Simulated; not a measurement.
# NaPdO3 (Pm-3m): scan of one input key

A script is to give a scan of one input key; the system is NaPdO3 (Pm-3m).

All numbers are computed with an electronic-structure code through its Python package. Level of theory: DFT LDA, plane waves, PAW.

**1. Starting point**

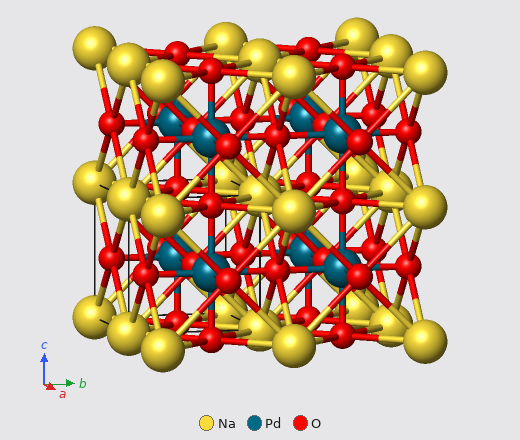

The starting structure, viewed slightly off an axis; sodium yellow, palladium blue, oxygen red. 2×2×2 cells are drawn. Atoms on cell faces are repeated.

Input file napdo3.vasp:

```text
NaPdO3
1.0
   3.99114900    0.00000000    0.00000000
   0.00000000    3.99114900    0.00000000
   0.00000000    0.00000000    3.99114900
Na Pd O
1 1 3
Direct
   0.00000000    0.00000000    0.00000000
   0.50000000    0.50000000    0.50000000
   0.50000000    0.50000000    0.00000000
   0.50000000    0.00000000    0.50000000
   0.00000000    0.50000000    0.50000000
```

**2. The code**

edit.py

```python
import dft as az
from ase.io import read

atoms = read("napdo3.vasp", format="vasp")
xtal = az.Crystal.from_ase(atoms)

calc = xtal.calculation()
calc = calc.functional("LDA")
calc = calc.basis(420)
calc = calc.kpoints(5, center="gamma")
calc = calc.occupations(az.OccupationsMethod.FERMI_DIRAC).band_table()
typed = calc.input()
rows = []
for value in [1, 2, 3]:
    edited = typed.set(az.key.basis.xc_grid, value)
    rep = az.Session.from_dict(edited).plan().execute().report
    rows.append((value, rep["free_energy_ev"], rep["n_iterations"], len(rep["eigenvalues_ev"][0]) if "eigenvalues_ev" in rep else 0))
lines = [",".join(["xc grid", "F eV", "iterations", "bands listed"])] + [",".join(f"{v:.4f}" if isinstance(v, float) else str(v) for v in row) for row in rows]
print("\n".join(lines))
with open("edit.csv", "w") as handle:
    handle.write("\n".join(lines) + "\n")
```

**3. What the engine is handed**

The engine receives this input (first run):

```yaml
crystal:
  lattice:
    - [3.991149, 0.0, 0.0]
    - [0.0, 3.991149, 0.0]
    - [0.0, 0.0, 3.991149]
  atoms:
    - { symbol: Na, position: [0.0, 0.0, 0.0] }
    - { symbol: Pd, position: [0.5, 0.5, 0.5] }
    - { symbol: O, position: [0.5, 0.5, 0.0] }
    - { symbol: O, position: [0.5, 0.0, 0.5] }
    - { symbol: O, position: [0.0, 0.5, 0.5] }
basis:
  ecutwfc: 420.0
  xc_grid: 1
kpoints:
  mp_grid:
    grid: [5, 5, 5]
    shift: [0.0, 0.0, 0.0]
hamiltonian:
  xc: lda
scf:
  occupations:
    method: fermi_dirac
output:
  eigenvalues: true
```

**4. Launch**

The run is started by

```
$ python edit.py
```

What it wrote:

```text
xc grid,F eV,iterations,bands listed
1,-9971.2126,9,28
2,-9971.2126,9,28
3,-9971.2126,9,28
```

Wall time 4.5 s (1 thread of Arm Neoverse V2, shared host); peak memory 0.42 GiB.

**5. Inputs of later runs**

The engine's inputs for the other runs:

Run 2, against run 1:

```diff
@@ -14 +14 @@
-  xc_grid: 1
+  xc_grid: 2
```

Run 3, against run 1:

```diff
@@ -14 +14 @@
-  xc_grid: 1
+  xc_grid: 3
```

**6. The runs side by side**

The 3 runs, in the order started:

| run | basis.xc_grid | energy from run 3 (meV/atom) | SCF cycles | CPU time (s) |
| --- | --- | --- | --- | --- |
| 1 | 1 | 0.00 | 9 | 1 |
| 2 | 2 | 0.00 | 9 | 0.98 |
| 3 | 3 | 0.00 | 9 | 1 |

Energies are free energies F = E - TS of the smeared occupations. 

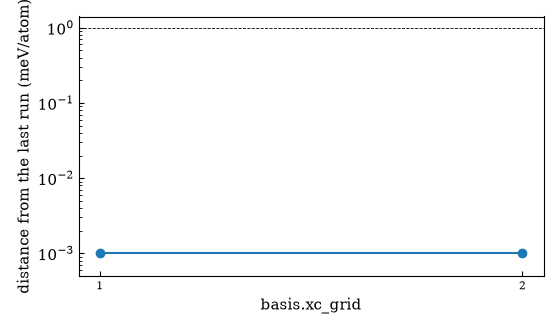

How far each run lies from the last one; the dashed line marks 1 meV/atom.

**7. Results**

```
                              quantity           value
                         runs compared               3
       last run but one, from the last  +0.00 meV/atom
within 5 meV/atom of the last run from               1
```

From basis.xc_grid 1 on, the energy stays within 1 meV/atom of the last run. Caveats:
- Total energies depend on the potentials; only differences at equal settings carry meaning. A total without «per atom» is that of the cell as typed.
- The cell holds an odd number of electrons and is run without spin, so a magnetic state may lie lower.
- For a metal this k-point mesh is coarse: forces and stresses can move by several per cent on a finer one, and energies by some meV an atom.
- The smearing is wide enough that free energy and stress hold a thermal part of the electrons.
- The structure comes from a database of computed cells and needn't be a stable or known phase.
